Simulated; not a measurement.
# Charge states of Rb_Mg in MgIn₂S₄

Rb on a Mg site (Rb_Mg) in MgIn₂S₄ (Fd3̄m), in a supercell of 56 atoms. The energies are PBEsol results of an electronic-structure code. Formation energies are given with chemical potentials of the pure elements. For Mg that is the Mg-rich limit. Other conditions shift all charge states alike, by an amount that depends on the compounds of Rb too. Each straight piece belongs to one charge state, whose charge is the slope; dots mark the transition levels.

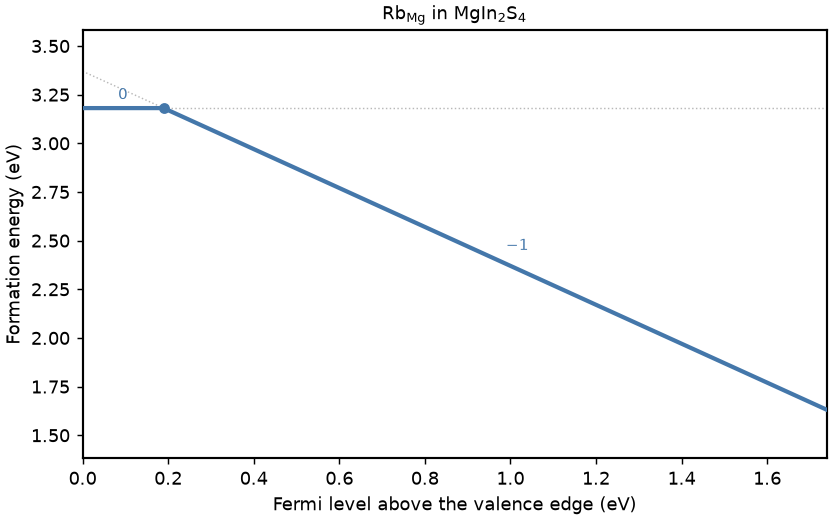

## Exercises

1. Which charge state is the lowest with the Fermi level 0.3 eV above the valence edge, and what does the defect cost there?
2. Where is the level ε(0/−1)?
3. Does it act as a donor or an acceptor when the Fermi level is in the middle of the gap?

## Answers

1. −1, at 3.07 eV.
2. 0.19 eV above the valence edge, which is 1.55 eV below the conduction edge.
3. As an acceptor: it is negatively charged.

Levels within about 0.2 eV of a band edge can't be told from shallow ones in a cell of 56 atoms. Charge states from 0 to −1 were run. The corrections for finite cell size reach 0.08 eV. The gap of 1.74 eV is that of PBEsol, which is as a rule too small; with a hybrid functional levels can move by several tenths of an eV too. The chemical potential of Rb is that of the pure element; where a compound with the host's elements holds it more firmly, the true limit is lower, which raises all these energies alike and leaves the levels alone.

Values given without a source come from calculations.

Wall times in the study that this comes from, which may hold more runs than are used here, all on 4 threads of Arm Neoverse V1, shared host:

| run | level | formula | atoms | charge | k-mesh | cutoff | runs | wall time |
| --- | --- | --- | --- | --- | --- | --- | --- | --- |
| relaxation of atoms | PBEsol | RbMg7In16S32 | 56 | -1 | 1×1×1 | 420 eV | 1 | 82 s |
| relaxation of atoms | PBEsol, spin-polarised | RbMg7In16S32 | 56 | 0 | 1×1×1 | 420 eV | 1 | 13 min |
| relaxation of atoms | PBEsol | MgIn2S4 | 56 | 0 | 1×1×1 | 420 eV | 1 | 22 s |
| SCF and bands | PBEsol | MgIn2S4 | 14 | 0 | 5×5×5 | 420 eV | 2 | 21 to 22 s each |
| SCF, from a saved state | PBEsol | RbMg7In16S32 | 56 | -1 | 2×2×2 | 420 eV | 1 | 2.1 min |
| SCF, from a saved state | PBEsol, spin-polarised | RbMg7In16S32 | 56 | 0 | 2×2×2 | 420 eV | 1 | 4.8 min |
| SCF and fields at the nuclei, from a saved state | PBEsol, spin-polarised | RbMg7In16S32 | 56 | 0 | 2×2×2 | 420 eV | 1 | 5.5 min |
| SCF | PBEsol | MgIn2S4 | 56 | 0 | 2×2×2 | 420 eV | 1 | 17 s |
| place-levels (post-processing) | PBEsol | RbMg7In16S32 | 56 | 0 | – | – | 1 | 0.24 s |

Each time is that of one step. Some steps read the files of earlier runs, which need not all be listed here.
